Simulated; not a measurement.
# NbAgO3 (Pm-3m): a soft mode frozen in, part 3 of 3

Aim: this structure of NbAgO3 (Pm-3m) is to be tested for unstable modes, and one is followed downhill.

DFT PBEsol, scalar-relativistic, plane waves, PAW; PAW set soft_1.

So far. Step 5 (Energy along the mode, all amplitudes (two of the runs …): The lowest of the steps tried is at 0.08 Å, 3.17 meV/atom below the parent; the bottom of the well need not coincide with a step. Step 7 (The new phase in its own primitive cell): The largest force component left is 0.87 meV/Å and the pressure is 0.001 GPa, within the tolerances set. The cell now holds 12.42 Å³/atom. The relaxed cell has a, b, c = 3.910, 5.634, 5.640 Å (conventional setting).

## (8) Modes of the new phase

A relaxed structure may still be a saddle point, so its zone-centre modes are computed. The response to a homogeneous field gives the Born charges and the dielectric tensor, and its change with displacement the Raman tensors.

The input, input.yaml:

```yaml
crystal:
  lattice:
    - [3.9096079786, 0.0, 0.0]
    - [0.0, 2.8169093511, 2.8200187352]
    - [0.0, -2.8169093511, 2.8200187352]
  atoms:
    - { symbol: Nb, position: [0.0, 0.9849490731, 0.9849490731] }
    - { symbol: Ag, position: [0.5, 0.4856678996, 0.4856678996] }
    - { symbol: O, position: [0.5, 0.0298914656, 0.0298914656] }
    - { symbol: O, position: [0.0, 0.5155327842, 0.0177697276] }
    - { symbol: O, position: [0.0, 0.0177697276, 0.5155327842] }
kpoints:
  mp_grid: { grid: [8, 8, 8] }
hamiltonian:
  xc: pbesol
  pseudopotentials: { kind: paw, paw: { folder: soft_1 }, xc_functional: pbe }
scf:
  occupations: { method: fixed }
output:
  eigenvalues: true
phonons:
  method: dfpt
  dielectric: true
  rigid_motions: translations
  raman: true
```

Started as:

```sh
$ dft run input.yaml --threads 4 --pin off --max-ram 10240MiB --backend cpu --events-out ev --progress --plain --runs-dir out
```

Numbers of over 12 decimals in the logs are rounded to 6 here.

Output:

```text
[...]
Crystal: 5 atoms, lattice volume = 62.114 Å³
Basis set: ecut = 420 eV, 1229 PW (Γ), exchange–correlation on 54×54×54 points (8 copies of the dense FFT grid, shifted against one another)
Bands: 30, of which v1, the nominal top of the filled ones, is band 25 counted from 1 (24 counted from 0)
Symmetry: 4 space group operations
k-points: 260 of 512 (irreducible under 1 space group operation, time reversal used)
[...]
SCF iter   1: F=—  HF=-13702.967408 eV  |F-HF|=—  |Δ(HF+E_count)|=         —  Δρ=8.10e-2  dr2=4.43e0  ethr=3.10e-3  ⟨swp⟩=4.0  Hψ=24947  notcnv=0  defer=413
[...]
SCF iter  12: F=-13701.874858 eV  HF=-13701.874858 eV  |F-HF|=3.64e-12  |Δ(HF+E_count)|=  2.36e-11  Δρ=1.55e-7  dr2=1.13e-11  ethr=1.00e-12  ⟨swp⟩=11.8  Hψ=42204  notcnv=0
SCF 1 converged in 12 iterations: F = -13701.874858 eV  dr2 = 1.13e-11
[...]
NSCF: frozen V_eff on 2 k-points
DFPT response loops at Γ: preconditioner auto → Resta (q_TF=auto, 2.631 Å⁻¹)  ε∞=6.0 (no band partly filled); β = 1.00, the filter's whole step (`scf.mixing.beta` (0.50) is not read by the response loops at its default; to damp them type it under 1.00, their step now; it binds the ground state too); Broyden in place of MSR1
── the response to a field inside a basis, on 10×8×8 k-points: an SCF that follows is theirs, and a resumed run solves both again ──
Bands: 26, of which v1, the nominal top of the filled ones, is band 25 counted from 1 (24 counted from 0)
k-points: 100 of 640 (time reversal used)
[...]
Eigensolver: Dense (100 Hₖ)
SCF iter   1: F=—  HF=-13701.858568 eV  |F-HF|=—  |Δ(HF+E_count)|=         —  Δρ=3.95e-4  dr2=1.45e-5  ethr=1.00e-1
[...]
SCF iter   8: F=-13701.858578 eV  HF=-13701.858578 eV  |F-HF|=0.00e0  |Δ(HF+E_count)|=  5.09e-11  Δρ=1.85e-7  dr2=2.69e-11  ethr=1.00e-12
SCF 1 converged in 8 iterations: F = -13701.858578 eV  dr2 = 2.69e-11
DFPT response loops at Γ: preconditioner auto → none (the input reference at scf.mixing.eps_inf says where Resta's filter doesn't serve); β = 0.50; Broyden in place of MSR1
[...]
SCF converged after 12 iterations
Free energy (F): -13701.874858 eV
[...]
Internal energy: -13701.874858 eV  (E = F + TS)
E sigma→0 (E₀):  -13701.874858 eV
Fermi energy:    10.550535 eV
[...]
--- Band table (eV; the first three rows and the last of 260) ---
  k-point 0: bands = [... 21 lower, 9.2126, 9.3514, 9.4280, 9.5383, 12.2044, 12.4589, 12.9521, 13.1501, ... 1 higher]
  k-point 1: bands = [... 21 lower, 9.2157, 9.5145, 9.5977, 9.7484, 12.5755, 12.6021, 13.1579, 13.3117, ... 1 higher]
  k-point 2: bands = [... 21 lower, 9.1942, 9.8818, 9.9277, 10.0673, 12.7186, 13.4737, 13.7974, 13.8940, ... 1 higher]
  k-point 259: bands = [... 21 lower, 9.2770, 10.1722, 10.2277, 10.3319, 13.6999, 15.7036, 15.8781, 15.9269, ... 1 higher]
--- Phonons (Γ-DFPT): 12 representative perturbations + reference, on 260 of 512 k-points (Σ response iterations 38) ---
  k mesh reduced under 1 symmetry operation, with k and −k counted as one. Each operation leaves every solved perturbation unchanged. A smaller set is not considered because the run solves the response to a homogeneous field
  ASR residual: 1.136e-4 → 0.000e0 eV/Å²; symmetrization residual: 1.312e-5 eV/Å²
  ASR residual per site (eV/Å²): 8.44e-5 1.24e-5 1.14e-4 1.09e-5 1.09e-5
[...]
ε∞ (high-frequency dielectric tensor):
        7.165563    -0.000000     0.000000
       -0.000000     6.852057     0.000000
        0.000000     0.000000     6.383532
  ε⁰ (static dielectric tensor: ions relaxed, cell fixed):
      576.543292    -0.000000     0.000000
       -0.000000    61.583393     0.000000
        0.000000     0.000000    34.010330
  ε⁰ − ε∞ (ionic part):
      569.377729    -0.000000     0.000000
       -0.000000    54.731336     0.000000
        0.000000     0.000000    27.626798
  softest optical mode at Γ: 51.70 cm⁻¹; the repairs (sum rule, projections) moved no ω² at Γ by more than (2.31 cm⁻¹)²
  Born effective charges Z* (e; rows j = field, columns β = displacement):
    site 0:
         8.93885   -0.00000    0.00000
        -0.00000    8.25658    0.00000
         0.00000    0.00000    7.31911
    site 1:
         1.53445   -0.00000    0.00000
        -0.00000    1.58543   -0.00000
         0.00000    0.00000    1.53147
    site 2:
        -7.02815    0.00000    0.00000
         0.00000   -1.59217   -0.00000
         0.00000    0.00000   -1.72035
    site 3:
        -1.72257    0.00000   -0.00000
        -0.00000   -4.12492   -2.30324
        -0.00000   -2.16576   -3.56512
    site 4:
        -1.72257    0.00000   -0.00000
         0.00000   -4.12492    2.30324
        -0.00000    2.16576   -3.56512
  Z* charge neutrality: 2.355e-3 e pre-enforcement
  solved inside a basis spanned on kpoints, on 10×8×8 k-points: ε∞ is read to err by 2.2e-2, Z* by 3.4e-2 e (field_mesh: kpoints solves on kpoints); Z* is corrected for what the basis lacks
  Raman tensors (in the event stream and the table raman_tensors.tsv): an entry may err by 8.4e-1 Å², one of the second-order susceptibility by 7.5e-1 pm/V (basis, points and sum rule); their sum over the sites missed zero by 2.291e-4 Å² ahead of its enforcement
  optical modes at Γ without the LO–TO term, one row a degenerate level:
      ω (cm⁻¹)  modes    IR ((D/Å)²/amu)  static Raman (Å⁴/amu)  depolarisation
         51.70      1            29.6086                87.4740           0.750
         59.77      1             1.9768                 0.4649           0.750
         74.88      1             0.8730                 2.1100           0.729
         75.34      1            30.4090               109.1041           0.750
        133.10      1             0.0025                 9.3695           0.750
        157.21      1             0.0000                74.7318           0.750
        182.27      1             0.0956                89.4972           0.730
        201.55      1            35.9493               241.5552           0.750
        233.50      1            29.6680               786.5157           0.014
        519.75      1            40.1135               146.5303           0.750
        553.33      1            47.5642               510.6333           0.750
        607.82      1            37.6190              3078.0072           0.013
  optical modes at Γ + LO–TO along q̂ = [1.0000, 0.0000, 0.0000]:
      ω (cm⁻¹)  modes    IR ((D/Å)²/amu)  static Raman (Å⁴/amu)  depolarisation
         59.77      1             1.9768                 0.4649           0.750
         64.35      1             0.0016                 0.4350           0.750
         74.88      1             0.8730                 2.1100           0.729
        133.10      1             0.0025                 9.3695           0.750
        157.21      1             0.0000                74.7318           0.750
        182.27      1             0.0956                89.4972           0.730
        201.55      1            35.9493               241.5552           0.750
        233.50      1            29.6680               786.5157           0.014
        356.34      1             7.3309                 1.3121           0.750
        553.33      1            47.5642               510.6333           0.750
        607.82      1            37.6190              3078.0072           0.013
        791.96      1            92.7986                35.1571           0.750
  optical modes at Γ + LO–TO along q̂ = [0.0000, 1.0000, 0.0000]:
      ω (cm⁻¹)  modes    IR ((D/Å)²/amu)  static Raman (Å⁴/amu)  depolarisation
         51.70      1            29.6086                87.4740           0.750
         70.83      1             0.0409                 7.2880           0.750
         74.88      1             0.8730                 2.1100           0.729
         75.34      1            30.4090               109.1041           0.750
        133.11      1             0.0000                 8.5872           0.750
        157.21      1             0.0000                74.7318           0.750
        182.27      1             0.0956                89.4972           0.730
        233.50      1            29.6680               786.5157           0.014
        349.42      1             5.7209                 2.2446           0.750
        519.75      1            40.1135               146.5303           0.750
        607.82      1            37.6190              3078.0072           0.013
        807.27      1            79.7309               359.2746           0.750
  optical modes at Γ + LO–TO along q̂ = [0.0000, 0.0000, 1.0000]:
      ω (cm⁻¹)  modes    IR ((D/Å)²/amu)  static Raman (Å⁴/amu)  depolarisation
         51.70      1            29.6086                87.4740           0.750
         59.77      1             1.9768                 0.4649           0.750
         75.34      1            30.4090               109.1041           0.750
         81.02      1             0.0358                23.3932           0.021
        133.10      1             0.0025                 9.3695           0.750
        157.21      1             0.0000                74.7318           0.750
        182.42      1             0.0012                82.9839           0.748
        201.55      1            35.9493               241.5552           0.750
        375.45      1             7.2805                 2.6735           0.039
        519.75      1            40.1135               146.5303           0.750
        553.33      1            47.5642               510.6333           0.750
        805.69      1            60.9381              2097.5291           0.018
```

Wall time 9.9 min (4 threads of Arm Neoverse V2, shared host); peak memory 2.2 GiB.

Numbers from this step:

```yaml
sum_rule_residual_before_enforcement: 1.14e-4 eV/Å²
miss_of_the_charge_sum_rule: 0.002355 e
estimated_error_of_the_dielectric_tensor: 0.02221
estimated_error_of_the_born_charges: 0.03400 e
point_group: mm2
highest_optical_mode_at_the_zone_centre_no_lo_to_term: 607.8 cm⁻¹
lowest_optical_zone_centre_mode: 51.7 cm⁻¹
mean_high_frequency_dielectric_constant: 6.800
largest_born_charge_third_of_the_trace: 8.172 e
mean_static_dielectric_constant: 224.0
top_of_the_zone_centre_spectrum_with_the_field: 807.3 cm⁻¹
```

Without the LO-TO term. Patterns of degenerate modes are one choice out of their space. The modes at Γ (shares of kinetic energy by element, %):

```tsv
mode	frequency (cm⁻¹)	symmetry	Nb %	Ag %	O %
1	0.0	acoustic	37	43	19
2	0.0	acoustic	37	43	19
3	0.0	acoustic	37	43	19
4	51.7	B1	1	36	63
5	59.8	B2	25	56	19
6	74.9	A1	29	56	15
7	75.3	B1	61	21	18
8	133.1	B2	0	0	100
9	157.2	A2	0	0	100
10	182.3	A1	1	0	99
11	201.6	B2	34	0	66
12	233.5	A1	29	0	71
13	519.8	B1	1	0	99
14	553.3	B2	4	0	96
15	607.8	A1	4	0	96
```

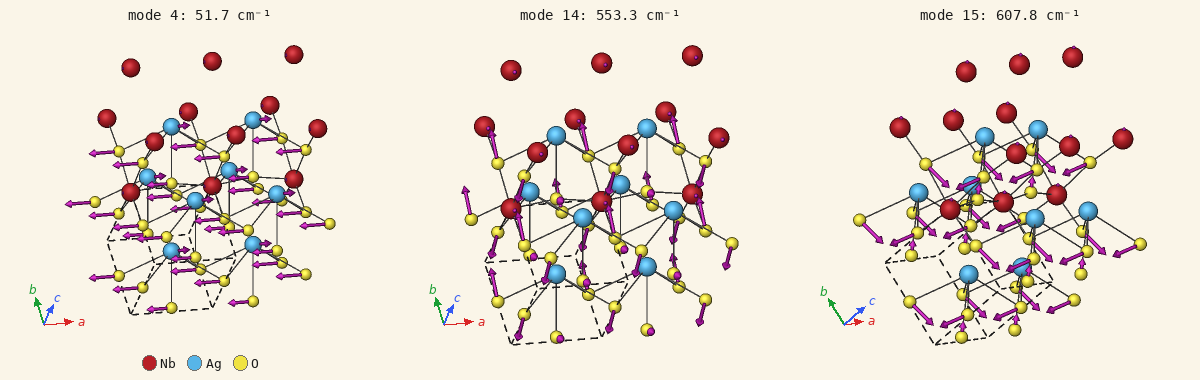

Displacement patterns of modes 4, 14 and 15 at Γ; arrows are exaggerated. Bonds to atoms that aren't drawn are left out. 2×2×2 cells are drawn. Some periodic images of atoms are drawn too.

Optical modes at the zone centre, without and with the macroscopic field of the longitudinal modes; each column is sorted by frequency, so a row need not hold one and the same mode. Modes with and without the field, by row:

```tsv
rank among optical modes	no field (cm⁻¹)	q along (1, 0, 0) (cm⁻¹)	q along (0, 1, 0) (cm⁻¹)	q along (0, 0, 1) (cm⁻¹)
1	51.7	59.8	51.7	51.7
2	59.8	64.3	70.8	59.8
3	74.9	74.9	74.9	75.3
4	75.3	133.1	75.3	81
5	133.1	157.2	133.1	133.1
6	157.2	182.3	157.2	157.2
7	182.3	201.6	182.3	182.4
8	201.6	233.5	233.5	201.6
9	233.5	356.3	349.4	375.4
10	519.8	553.3	519.8	519.8
11	553.3	607.8	607.8	553.3
12	607.8	792	807.3	805.7
```

Born charge (rows field, columns displacement) (e), principal values of the symmetric part by kind of site:

```tsv
atom	atoms with these values	low	middle	high	mean
Nb1	1	7.32	8.26	8.94	8.17
Ag2	1	1.53	1.53	1.59	1.55
O3	1	-7.03	-1.72	-1.59	-3.45
O4	2	-6.10	-1.72	-1.59	-3.14
```

In full for O3:

```
-7.03  0.00  0.00
 0.00 -1.59  0.00
 0.00  0.00 -1.72
```

High-frequency dielectric tensor:

```
7.17 0.00 0.00
0.00 6.85 0.00
0.00 0.00 6.38
```

Static dielectric tensor (ions relaxed, fixed cell):

```
576.5   0.0   0.0
  0.0  61.6   0.0
  0.0   0.0  34.0
```

Transverse modes. Infrared lines, with heights relative to the strongest:

```tsv
position (cm⁻¹)	lines merged	relative intensity
52	1	62
60	1	4.2
75	2	66
133	1	0.0
157	1	0.0
182	1	0.2
202	1	76
234	1	62
520	1	84
553	1	100
608	1	79
```

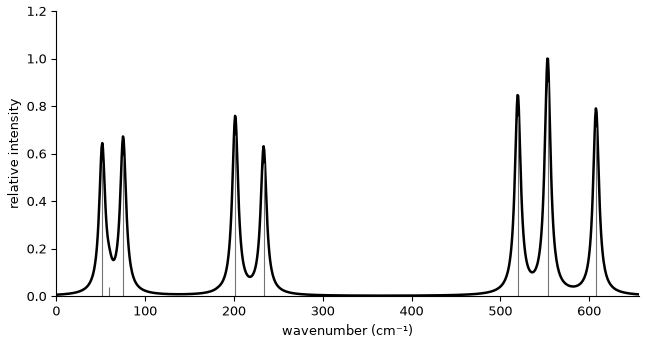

The infrared spectrum, broadened with Lorentzians of width 8 cm⁻¹; bars mark the lines.

Activity x (w_L - w)^4 (n + 1)/w, 532 nm, 300 K; modes without the macroscopic field alone. Raman lines, with heights relative to the strongest:

```tsv
position (cm⁻¹)	lines merged	relative intensity
52	1	100
60	1	0.4
75	2	63
133	1	1.9
157	1	11
182	1	11
202	1	24
234	1	62
520	1	3.6
553	1	12
608	1	62
```

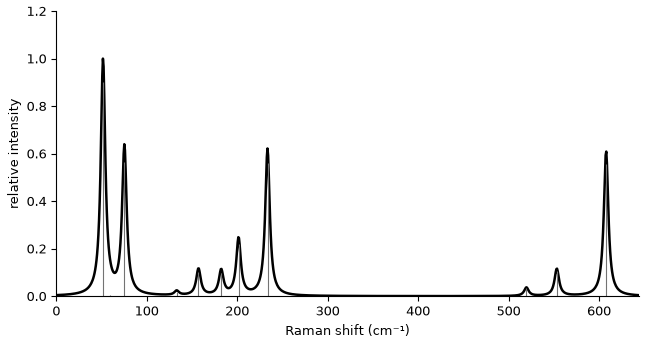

The Raman spectrum, broadened with Lorentzians of width 6 cm⁻¹; bars mark the lines.

Before it was imposed, the acoustic sum rule was missed by 1.1e-4 eV/Å² and the charge sum rule by 0.0024 e. Small misses are needed for a sound result but don't prove that mesh and cutoff are converged. The lowest optical mode is real, 51.7 cm⁻¹.

## (9) What came out

| Quantity | Value |
| --- | --- |
| unstable mode of the parent | q = (0, 0, 0), 179i cm⁻¹ |
| depth at the lowest point sampled | 3.17 meV/atom |
| largest atomic shift at that point | 0.08 Å |
| space group reached (within 0.01 Å) | Amm2 |
| energy gained over the parent (first relaxation, on the mesh of the frozen mode) | 6.65 meV/atom |
| volume per atom, phase reached | 12.4 Å³ |
| gap on the k-mesh, phase reached | 1.65 eV |
| lowest optical zone-centre mode, phase reached | 51.7 cm⁻¹ |
| highest optical mode at the zone centre (no LO-TO term), phase reached | 608 cm⁻¹ |

**Reading.** Along this mode the structure falls into Amm2, 6.65 meV/atom below the parent. At the parent's cell the well is 3.166 meV/atom deep on the steps tried, with its lowest point at a shift of 0.08 Å. Relaxing atoms and cell changes the gain by +3.48 meV/atom against the lowest step (energies at zero smearing). The new phase has no imaginary mode at the zone centre of its cell; other wavevectors were not checked. Of the 4 patterns followed to their end from this parent, this one ends 22.3 meV/atom above the lowest, P4/mbm. Another end point lies within 1 meV/atom; how such a difference moves with mesh and cutoff was not tested. Each path keeps the symmetry of its pattern, so a lower phase may lie along a pattern not tried. The PAW files were made for PBE and serve the other functionals too.

[Logs are printed without paths, hosts, clocks, repeated set-up lines and the standing remarks that a program may print on its own settings, such as how far it seeks lower states.]

[Hosts, paths, dates, database ids (printed as entryN), source tags and the programs' standing remarks are cut or masked in the printed files.]
